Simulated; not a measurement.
**HF: geometry relaxation**

System: HF.
Method: RKS PBE0-D4/def2-TZVP.

Figures and captions count atoms from 1; the log counts them from 0 in places.

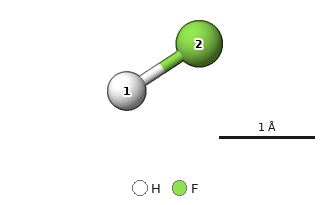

Figure 1. The structure as given in the input (ball-and-stick view, seen at an oblique angle; atoms are numbered from 1 in the order of the input).

Input file:
```yaml
crystal:
  periodic: [false, false, false]
  atoms:
    - {symbol: H, position_ang: [1.817208, 0.493521, 0.491271]}
    - {symbol: F, position_ang: [1.316481, 1.251294, 0.257706]}
basis:
  gaussian: {orbitals: def2-TZVP}
hamiltonian: {xc: pbe0, dispersion: d4}
relax: {f_tol: 0.005, max_steps: 200}
```

Hardware: 4 threads of Arm Neoverse V2, 23 GiB of memory available, shared host.

Launched with:
```bash
dft run in.yaml --threads 4 --pin off --events-out ev --progress --plain --max-ram 9574MiB
```

The program's output:
```
Functional definition: PBE0
  name "PBE0"
  cite "Adamo & Barone, J. Chem. Phys. 110, 6158 (1999) doi:10.1063/1.478522"
  cite "Perdew, Burke & Ernzerhof, Phys. Rev. Lett. 77, 3865 (1996) doi:10.1103/PhysRevLett.77.3865"
  parent pbe
  parameter a = 0.25
  parameter kappa = 0.804
  parameter beta = 0.06672455060314922
  exchange = (1 - a)*pbe_x(kappa = kappa, mu = beta*pi^2/3) + a*exact_x
  correlation = pbe_c(beta = beta)
200 factors; their error is unknown
mean field evaluation 1: about -2730.4108 eV, gradient 3.1e1 eV
mean field evaluation 2: about -2729.0861 eV, gradient 4.6e1 eV
mean field evaluation 4: about -2731.7798 eV, gradient 1.3e-1 eV
mean field evaluation 8: about -2731.7925 eV, gradient 1.1e-2 eV
mean field -2731.79251607 eV, -100.3915232900 hartree, gradient 6.8e-6 eV, S^2 0.000000; 0 other end points of the search recorded, 0 dependent functions left out
the calculation of the forces begins
reference -2731.79252476 eV, -100.3915236095 hartree; 5, 5 occupied and 32, 32 virtual orbitals, 200 factors
relax step   1: F+E_penalty+E_count = -2731.79403518 eV  Δ(F+E_penalty+E_count) = +0.000e0 eV  max|allowed force component| = 8.173e-1 eV/Å  Δτ_max = 0.0000 Å  (21 SCF iters, accepted)
these checks for a lower state are left out or cut short: starts, cluster_reference, orbital_swaps, neighbouring_geometries, increment
200 factors; their error is unknown
mean field evaluation 16: about -2731.7886 eV, gradient 2.1e-3 eV
mean field -2731.80127393 eV, -100.3918451356 hartree, gradient 2.4e-5 eV, S^2 0.000000; 0 other end points of the search recorded, 0 dependent functions left out
the calculation of the forces begins
reference -2731.80128243 eV, -100.3918454478 hartree; 5, 5 occupied and 32, 32 virtual orbitals, 200 factors
relax step   2: F+E_penalty+E_count = -2731.80278846 eV  Δ(F+E_penalty+E_count) = -8.753e-3 eV  max|allowed force component| = 1.818e-1 eV/Å  Δτ_max = 0.0070 Å  (25 SCF iters, accepted)
these checks for a lower state are left out or cut short: starts, cluster_reference, orbital_swaps, neighbouring_geometries, increment
200 factors; their error is unknown
mean field -2731.80169908 eV, -100.3918607596 hartree, gradient 2.5e-5 eV, S^2 0.000000; 0 other end points of the search recorded, 0 dependent functions left out
the calculation of the forces begins
reference -2731.80170752 eV, -100.3918610696 hartree; 5, 5 occupied and 32, 32 virtual orbitals, 200 factors
relax step   3: F+E_penalty+E_count = -2731.80321232 eV  Δ(F+E_penalty+E_count) = -4.239e-4 eV  max|allowed force component| = 8.648e-3 eV/Å  Δτ_max = 0.0020 Å  (25 SCF iters, accepted)
these checks for a lower state are left out or cut short: starts, cluster_reference, orbital_swaps, neighbouring_geometries, increment
200 factors; their error is unknown
mean field evaluation 32: about -2731.7890 eV, gradient 2.0e-5 eV
mean field -2731.80169950 eV, -100.3918607750 hartree, gradient 2.5e-5 eV, S^2 0.000000; 0 other end points of the search recorded, 0 dependent functions left out
the calculation of the forces begins
reference -2731.80170794 eV, -100.3918610852 hartree; 5, 5 occupied and 32, 32 virtual orbitals, 200 factors
relax step   4: F+E_penalty+E_count = -2731.80321284 eV  Δ(F+E_penalty+E_count) = -5.170e-7 eV  max|allowed force component| = 5.807e-3 eV/Å  Δτ_max = 0.0001 Å  (25 SCF iters, accepted)
these checks for a lower state are left out or cut short: starts, cluster_reference, orbital_swaps, neighbouring_geometries, increment
200 factors; their error is unknown
mean field -2731.80169997 eV, -100.3918607921 hartree, gradient 2.5e-5 eV, S^2 0.000000; 0 other end points of the search recorded, 0 dependent functions left out
the calculation of the forces begins
reference -2731.80170840 eV, -100.3918611022 hartree; 5, 5 occupied and 32, 32 virtual orbitals, 200 factors
relax step   5: F+E_penalty+E_count = -2731.80321326 eV  Δ(F+E_penalty+E_count) = -4.256e-7 eV  max|allowed force component| = 1.521e-6 eV/Å  Δτ_max = 0.0001 Å  (25 SCF iters, accepted)
200 factors; their error is unknown
mean field evaluation 64: about -2731.8017 eV, gradient 1.7e-4 eV
```

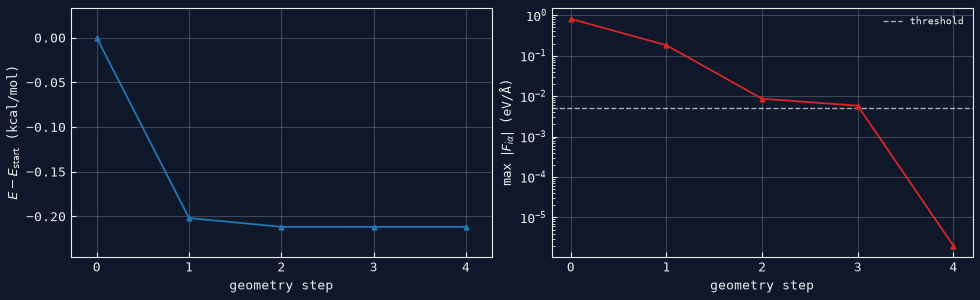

Figure 2. Progress of the relaxation, step by step (the first geometry is step 0 here and step 1 in the log). The largest moves after the best rigid fit, 0.009 Å, are those of H1 and F2. By element the largest moves are F 0.009 Å, H 0.009 Å. Among the contacts that change: H1–F2 0.938 → 0.920 Å. After 4 geometry steps the energy has fallen by 0.21 kcal/mol. The largest force component goes from 0.82 to under 0.0001 eV/Å. (Atoms are counted from 1 in the order of the input.)

```
mean field -2731.80169997 eV, -100.3918607921 hartree, gradient 2.5e-5 eV, S^2 0.000000; 1 other end points of the search recorded, 0 dependent functions left out
the calculation of the forces begins
reference -2731.80170840 eV, -100.3918611022 hartree; 5, 5 occupied and 32, 32 virtual orbitals, 200 factors
Total energy: -2731.80322170 eV, -100.3919167147 hartree
Atom 0 at     1.812466     0.500698     0.489059 Å, force    -0.000001     0.000002    -0.000000 eV/Å
Atom 1 at     1.321223     1.244117     0.259918 Å, force     0.000001    -0.000002     0.000000 eV/Å
Dipole moment:     0.214012    -0.323873     0.099826 e Å
```

Trajectory as extended XYZ (Å, eV, eV/Å), 5 frames, from step=1 to step=5:
```
2
Properties=species:S:1:pos:R:3:forces:R:3 step=1 energy=-2731.79403
H     1.8172    0.4935    0.4913   -0.5401   0.8173  -0.2519
F     1.3165    1.2513    0.2577    0.5401  -0.8173   0.2519
2
Properties=species:S:1:pos:R:3:forces:R:3 step=2 energy=-2731.80279
H     1.8135    0.4992    0.4895   -0.1202   0.1818  -0.0561
F     1.3202    1.2456    0.2595    0.1202  -0.1818   0.0561
2
Properties=species:S:1:pos:R:3:forces:R:3 step=3 energy=-2731.80321
H     1.8124    0.5008    0.4890    0.0057  -0.0086   0.0027
F     1.3213    1.2440    0.2599   -0.0057   0.0086  -0.0027
2
Properties=species:S:1:pos:R:3:forces:R:3 step=4 energy=-2731.80321
H     1.8125    0.5007    0.4891   -0.0038   0.0058  -0.0018
F     1.3212    1.2442    0.2599    0.0038  -0.0058   0.0018
2
Properties=species:S:1:pos:R:3:forces:R:3 step=5 energy=-2731.80321
H     1.8125    0.5007    0.4891    0.0000   0.0000   0.0000
F     1.3212    1.2441    0.2599    0.0000   0.0000   0.0000
```

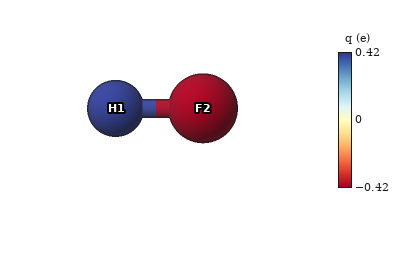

Figure 3. Mulliken charges, as the colour of each atom (ball-and-stick view, seen at a tilt; atoms are numbered from 1 in the order of the input). By element: H +0.40 and F −0.40 e.

Key numbers:

```csv
quantity,value
outcome,converged
total energy,−2731.8032 eV
mean-field energy,−2731.8017 eV
dispersion energy,−0.0015 eV
SCF solution under orbital rotations,stable
largest force (length of the vector) at the end,under 0.001 eV/Å
dipole moment,1.93 D
peak memory,0.46 GiB
```

Run time: the PBE0-D4/def2-TZVP relaxation behind this (2 atoms in its input) needed 0.5 s (wall time) on 4 threads of Arm Neoverse V2. The machine was shared, so the time is rough. The program was a development build.
